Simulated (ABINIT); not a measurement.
Elastic calculation of Ge (part 1 of 2)

Ge (Fd-3m, 2 atoms in the cell), computed with Kohn-Sham DFT of a periodic cell, PBEsol, PseudoDojo NC SR PBEsol v0.4.1 standard, no spin polarisation (ABINIT 10.8.3).

The structure derives from an entry of the Crystallography Open Database.

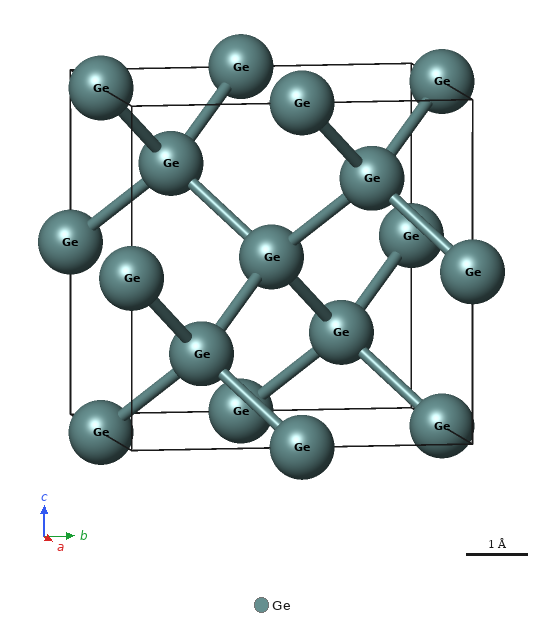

Figure 1. The input geometry (ball-and-stick view of the cell 4 times as large as that of the calculation, set on its symmetry axes, seen slightly off an axis). An atom can appear more than once, as a periodic image.

## Key numbers

| quantity | value |
| --- | --- |
| outcome | converged |
| space group (tolerance 0.01 Å) | Fd-3m (227) |
| electrons treated | 28 |
| free energy | −4854.5962 eV |
| Fermi energy | 3.775 eV |
| pressure | −0.21 GPa |
| largest force (length of the vector) | under 0.001 eV/Å |
| hardware | 4 threads of Arm Neoverse V1, 24 GiB of memory available, shared host |
| wall time | 3.3 min (CPU time 13 min) |
| peak memory | 0.64 GiB |

## Remarks

The settings depart from the standard set-up of this series, which can bear on the numbers. Points of doubt noted for this run: k mesh coarse for metal response.

## The input
```
ndtset 2

pp_dirpath "./"
pseudos "Ge.upf"

acell 4.016229098 4.016229098 4.016229098 Angstrom
rprim
     0.0000000000     0.7071067812     0.7071067812
     0.7071067812     0.0000000000     0.7071067812
     0.7071067812     0.7071067812     0.0000000000
ntypat 1
znucl 32
natom 2
typat 1 1
chkprim 0
chksymtnons 0
tolsym 1.0e-6
xred
            3/4            3/4            3/4
            1/2            1/2            1/2

ecut 39.0
ecutsm 0.5

ngkpt 4 4 4
nshiftk 4
shiftk
     0.5000000000     0.5000000000     0.5000000000
     0.5000000000     0.0000000000     0.0000000000
     0.0000000000     0.5000000000     0.0000000000
     0.0000000000     0.0000000000     0.5000000000

ixc -116133

nband 22
occopt 3
tsmear 0.05 eV

nstep 80

prteig 0
prtebands 0
prtwf 0
prtden 0
prtpot 0

kptopt1 1
tolvrs1 1.0e-15
prtwf1 1
tolwfr1 1.0e-14
nbdbuf1 4
nline1 6

rfphon2 1
rfstrs2 3
rfatpol2 1 2
rfdir2 1 1 1
getwfk2 1
kptopt2 2
nqpt2 1
qpt2 0.0 0.0 0.0
tolvrs2 1.0e-8
```

## File mrgddb.in
```
merged_DDB
Ge
2
runo_DS1_DDB
runo_DS2_DDB
```

## File anaddb.abi
```
ddb_filepath "merged_DDB"
output_file "anaddb.abo"
outdata_prefix "ana"
asr 1
chneut 0
dipdip 0
dieflag 0
enunit 0
elaflag 5
instrflag 1
eivec 1
nph1l 1
qph1l 0.0 0.0 0.0 1.0
```

Command:
```bash
mpirun --bind-to none -np 4 abinit run.abi > log 2>&1
mrgddb < mrgddb.in > mrgddb.log 2>&1
anaddb anaddb.abi > anaddb.log 2>&1
```

## The program's output
```
.Version 10.8.3 of ABINIT
 DATASET    1 : space group Fd -3 m (#227); Bravais cF (face-center cubic)
================================================================================
 Values of the parameters that define the memory need for DATASET  1.
     intxc =       0    ionmov =       0      iscf =       7    lmnmax =       6
     lnmax =       6     mgfft =      45  mpssoang =       3    mqgrid =    3001
     natom =       2  nloc_mem =       1    nspden =       1   nspinor =       1
    nsppol =       1      nsym =      48    n1xccc =    2501    ntypat =       1
    occopt =       3   xclevel =       2
       mpw =        3605          nfft =       91125          nkpt =          10
================================================================================
================================================================================

 DATASET    2 : space group Fd -3 m (#227); Bravais cF (face-center cubic)
================================================================================
 Values of the parameters that define the memory need for DATASET  2 (RF).
     intxc =       0      iscf =       7    lmnmax =       6     lnmax =       6
     mgfft =      45  mpssoang =       3    mqgrid =    3001     natom =       2
  nloc_mem =       1    nspden =       1   nspinor =       1    nsppol =       1
      nsym =      48    n1xccc =    2501    ntypat =       1    occopt =       3
   xclevel =       2
      nfft =       91125          nkpt =         128
================================================================================
================================================================================

--------------------------------------------------------------------------------
------------- Echo of variables that govern the present computation ------------
--------------------------------------------------------------------------------
 -outvars: echo values of preprocessed input variables --------
            acell      7.5895730541E+00  7.5895730541E+00  7.5895730541E+00 Bohr
              amu      7.26100000E+01
          chkprim           0
      chksymtnons           0
             ecut      3.90000000E+01 Hartree
           ecutsm      5.00000000E-01 Hartree
           getwfk1          0
           getwfk2          1
              ixc     -116133
           jdtset        1    2
                       outvar_i_n : Printing only first  50 k-points.
           kptopt1          1
           kptopt2          2
         kptrlatt        4   -4    4     -4    4    4     -4   -4    4
          kptrlen      4.29331086E+01
            natom           2
            nband1         22
            nband2         22
           nbdbuf1          4
           nbdbuf2          2
           ndtset           2
            ngfft          45      45      45
             nkpt1         10
             nkpt2        128
            nline1          6
            nline2          4
             nqpt1          0
             nqpt2          1
            nstep          80
             nsym          48
           ntypat           1
                       prtocc : prtvol=0, do not print more k-points.
           occopt           3
        optdriver1          0
        optdriver2          1
           prtden           0
        prtebands           0
           prteig           0
            prtwf1          1
            prtwf2          0
           rfphon1          0
           rfphon2          1
           rfstrs1          0
           rfstrs2          3
            rprim      0.0000000000E+00  7.0710678120E-01  7.0710678120E-01
                       7.0710678120E-01  0.0000000000E+00  7.0710678120E-01
                       7.0710678120E-01  7.0710678120E-01  0.0000000000E+00
           shiftk      5.00000000E-01  5.00000000E-01  5.00000000E-01
          spgroup         227
           tolsym      1.00000000E-06
           tolvrs1     1.00000000E-15
           tolvrs2     1.00000000E-08
           tolwfr1     1.00000000E-14
           tolwfr2     0.00000000E+00
           tsmear      1.83746611E-03 Hartree
            typat      1  1
                       outvars : Printing only first  50 k-points.
           xangst      4.2598542451E+00  4.2598542451E+00  4.2598542451E+00
                       2.8399028300E+00  2.8399028300E+00  2.8399028300E+00
            xcart      8.0499578595E+00  8.0499578595E+00  8.0499578595E+00
                       5.3666385730E+00  5.3666385730E+00  5.3666385730E+00
             xred      7.5000000000E-01  7.5000000000E-01  7.5000000000E-01
                       5.0000000000E-01  5.0000000000E-01  5.0000000000E-01
            znucl       32.00000

================================================================================

 chkinp: Checking input parameters for consistency, jdtset=   1.

 chkinp: Checking input parameters for consistency, jdtset=   2.

================================================================================
== DATASET  1 ==================================================================

--- !DatasetInfo
iteration_state: {dtset: 1, }
dimensions: {natom: 2, nkpt: 10, mband: 22, nsppol: 1, nspinor: 1, nspden: 1, mpw: 3605, }
cutoff_energies: {ecut:  39.0, pawecutdg:  -1.0, }
electrons: {nelect:   2.80000000E+01, charge:   0.00000000E+00, occopt:   3.00000000E+00, tsmear:   1.83746611E-03, }
meta: {optdriver: 0, ionmov: 0, optcell: 0, iscf: 7, paral_kgb: 0, }
...

 Real(R)+Recip(G) space primitive vectors, cartesian coordinates (Bohr,Bohr^-1):
 R(1)=  0.0000000  5.3666386  5.3666386  G(1)= -0.0931682  0.0931682  0.0931682
 R(2)=  5.3666386  0.0000000  5.3666386  G(2)=  0.0931682 -0.0931682  0.0931682
 R(3)=  5.3666386  5.3666386  0.0000000  G(3)=  0.0931682  0.0931682 -0.0931682
 Unit cell volume ucvol=  3.0912707E+02 bohr^3
 Angles (23,13,12)=  6.00000000E+01  6.00000000E+01  6.00000000E+01 degrees

 getcut: wavevector=  0.0000  0.0000  0.0000  ngfft=  45  45  45
         ecut(hartree)=     39.000   => boxcut(ratio)=   2.06223

--- Pseudopotential description ------------------------------------------------
- pspini: atom type   1  psp file is ./Ge.upf
  32.00000  14.00000  180301                  znucl, zion, pspdat
12 -116133 2 -1 1560                          pspcod,pspxc,lmax,lloc,mmax
     nproj     2     2     2

   1.72858076E+03                                ecore*ucvol(ha*bohr**3)
--------------------------------------------------------------------------------

================================================================================

--- !BeginCycle
iteration_state: {dtset: 1, }
solver: {iscf: 7, nstep: 80, nline: 6, wfoptalg: 0, }
tolerances: {tolwfr: 1.00E-14, tolvrs: 1.00E-15, }
...

     iter   Etot(hartree)      deltaE(h)  residm     vres2
 ETOT  1  -178.36149029961    -1.784E+02 4.656E-02 6.754E+00
 ETOT  2  -178.40303004460    -4.154E-02 9.705E-08 9.483E-01
 ETOT  3  -178.40311292370    -8.288E-05 1.893E-06 3.480E-02
 ETOT  4  -178.40311831143    -5.388E-06 8.756E-08 1.960E-03
 ETOT  5  -178.40311838437    -7.294E-08 5.135E-09 1.117E-04
 ETOT  6  -178.40311838992    -5.551E-09 5.266E-10 7.538E-07
 ETOT  7  -178.40311838998    -6.153E-11 8.807E-13 5.409E-09
 ETOT  8  -178.40311838998     8.242E-12 9.591E-15 6.653E-11
 ETOT  9  -178.40311838997     4.690E-12 9.995E-15 4.301E-12
 ETOT 10  -178.40311838997    -1.421E-12 8.544E-15 5.564E-13
 ETOT 11  -178.40311838997     3.695E-13 8.174E-15 2.812E-14
 ETOT 12  -178.40311838997    -6.253E-13 8.181E-15 1.059E-16

 At SCF step   12  max residual=  8.18E-15 < tolwfr=  1.00E-14 AND vres2   =  1.06E-16 < tolvrs=  1.00E-15 =>converged.

 Cartesian components of stress tensor (hartree/bohr^3)
  sigma(1 1)=  7.08991603E-06  sigma(3 2)=  0.00000000E+00
  sigma(2 2)=  7.08991603E-06  sigma(3 1)=  0.00000000E+00
  sigma(3 3)=  7.08991603E-06  sigma(2 1)=  0.00000000E+00

--- !ResultsGS
iteration_state: {dtset: 1, }
comment   : Summary of ground state results
lattice_vectors:
- [  0.0000000,   5.3666386,   5.3666386, ]
- [  5.3666386,   0.0000000,   5.3666386, ]
- [  5.3666386,   5.3666386,   0.0000000, ]
lattice_lengths: [   7.58957,    7.58957,    7.58957, ]
lattice_angles: [ 60.000,  60.000,  60.000, ] # degrees, (23, 13, 12)
lattice_volume:   3.0912707E+02
convergence: {deltae: -6.253E-13, res2:  1.059E-16, residm:  8.181E-15, diffor: null, }
etotal    :  -1.78403118E+02
entropy   :   0.00000000E+00
fermie    :   1.38745831E-01
cartesian_stress_tensor: # hartree/bohr^3
- [  7.08991603E-06,   0.00000000E+00,   0.00000000E+00, ]
- [  0.00000000E+00,   7.08991603E-06,   0.00000000E+00, ]
- [  0.00000000E+00,   0.00000000E+00,   7.08991603E-06, ]
pressure_GPa:  -2.0859E-01
xred      :
- [  7.5000E-01,   7.5000E-01,   7.5000E-01, Ge]
- [  5.0000E-01,   5.0000E-01,   5.0000E-01, Ge]
cartesian_forces: # hartree/bohr
- [ -2.25781993E-28,   2.25781993E-28,  -2.50868881E-29, ]
- [  2.25781993E-28,  -2.25781993E-28,   2.50868881E-29, ]
force_length_stats: {min:   3.20287946E-28, max:   3.20287946E-28, mean:   3.20287946E-28, }
...

 Integrated electronic density in atomic spheres:
 ------------------------------------------------
 Atom  Sphere_radius  Integrated_density
    1        2.00000         11.55328315
    2        2.00000         11.56182169
================================================================================

 ----iterations are completed or convergence reached----

 Mean square residual over all n,k,spin=   40.529E-16; max=  81.808E-16
 reduced coordinates (array xred) for    2 atoms
       0.750000000000      0.750000000000      0.750000000000
       0.500000000000      0.500000000000      0.500000000000
 rms dE/dt=  1.3373E-27; max dE/dt=  2.1541E-27; dE/dt below (all hartree)
    1       0.000000000000      0.000000000000      0.000000000000
    2       0.000000000000     -0.000000000000      0.000000000000

 cartesian coordinates (angstrom) at end:
    1      4.25985424507284     4.25985424507284     4.25985424507284
    2      2.83990283004856     2.83990283004856     2.83990283004856

 cartesian forces (hartree/bohr) at end:
    1     -0.00000000000000     0.00000000000000    -0.00000000000000
    2      0.00000000000000    -0.00000000000000     0.00000000000000
 frms,max,avg= 1.8491833E-28 2.2578199E-28   0.000E+00  0.000E+00  0.000E+00 h/b

 cartesian forces (eV/Angstrom) at end:
    1     -0.00000000000000     0.00000000000000    -0.00000000000000
    2      0.00000000000000    -0.00000000000000     0.00000000000000
 frms,max,avg= 9.5088829E-27 1.1610177E-26   0.000E+00  0.000E+00  0.000E+00 e/A
 length scales=  7.589573054122  7.589573054122  7.589573054122 bohr
              =  4.016229098000  4.016229098000  4.016229098000 angstroms
 Fermi (or HOMO) energy (hartree) =   0.13875   Average Vxc (hartree)=  -0.37441
 Eigenvalues (hartree) for nkpt=  10  k points:
 kpt#   1, nband= 22, wtk=  0.09375, kpt= -0.1250 -0.2500  0.0000 (reduced coord)
  -0.77314   -0.77288   -0.77228   -0.77029   -0.76956   -0.76554   -0.76403   -0.76338
  -0.76274   -0.76226   -0.30152   -0.01393    0.08464    0.08800    0.20810    0.23417
   0.30669    0.31606    0.40486    0.46275    0.48754    0.54060
      occupation numbers for kpt#   1
   2.00000    2.00000    2.00000    2.00000    2.00000    2.00000    2.00000    2.00000
   2.00000    2.00000    2.00000    2.00000    2.00000    2.00000    0.00000    0.00000
   0.00000    0.00000    0.00000    0.00000    0.00000    0.00000
 prteigrs : prtvol=0 or 1, do not print more k-points.

--- !EnergyTerms
iteration_state     : {dtset: 1, }
comment             : Components of total free energy in Hartree
kinetic             :  1.33971556507237E+02
hartree             :  5.55328008238910E+01
xc                  : -4.31860018813587E+01
Ewald energy        : -9.83681314004613E+01
psp_core            :  5.59181294053528E+00
local_psp           : -1.37612731432818E+02
non_local_psp       : -9.43324150209436E+01
internal            : -1.78403109463918E+02
'-kT*entropy'       : -8.92605512381626E-06
total_energy        : -1.78403118389973E+02
total_energy_eV     : -4.85459616199704E+03
band_energy         : -1.58821502904981E+01
...

 Cartesian components of stress tensor (hartree/bohr^3)
  sigma(1 1)=  7.08991603E-06  sigma(3 2)=  0.00000000E+00
  sigma(2 2)=  7.08991603E-06  sigma(3 1)=  0.00000000E+00
  sigma(3 3)=  7.08991603E-06  sigma(2 1)=  0.00000000E+00

-Cartesian components of stress tensor (GPa)         [Pressure= -2.0859E-01 GPa]
- sigma(1 1)=  2.08592531E-01  sigma(3 2)=  0.00000000E+00
- sigma(2 2)=  2.08592531E-01  sigma(3 1)=  0.00000000E+00
- sigma(3 3)=  2.08592531E-01  sigma(2 1)=  0.00000000E+00

================================================================================
== DATASET  2 ==================================================================

--- !DatasetInfo
iteration_state: {dtset: 2, }
dimensions: {natom: 2, nkpt: 128, mband: 22, nsppol: 1, nspinor: 1, nspden: 1, mpw: 3605, }
cutoff_energies: {ecut:  39.0, pawecutdg:  -1.0, }
electrons: {nelect:   2.80000000E+01, charge:   0.00000000E+00, occopt:   3.00000000E+00, tsmear:   1.83746611E-03, }
meta: {optdriver: 1, rfphon: 1, rfstrs: 3, }
...

 mkfilename : getwfk/=0, take file _WFK from output of DATASET   1.

 Real(R)+Recip(G) space primitive vectors, cartesian coordinates (Bohr,Bohr^-1):
 R(1)=  0.0000000  5.3666386  5.3666386  G(1)= -0.0931682  0.0931682  0.0931682
 R(2)=  5.3666386  0.0000000  5.3666386  G(2)=  0.0931682 -0.0931682  0.0931682
 R(3)=  5.3666386  5.3666386  0.0000000  G(3)=  0.0931682  0.0931682 -0.0931682
 Unit cell volume ucvol=  3.0912707E+02 bohr^3
 Angles (23,13,12)=  6.00000000E+01  6.00000000E+01  6.00000000E+01 degrees
 setup1 : take into account q-point for computing boxcut.

 getcut: wavevector=  0.0000  0.0000  0.0000  ngfft=  45  45  45
         ecut(hartree)=     39.000   => boxcut(ratio)=   2.06223
--------------------------------------------------------------------------------
```
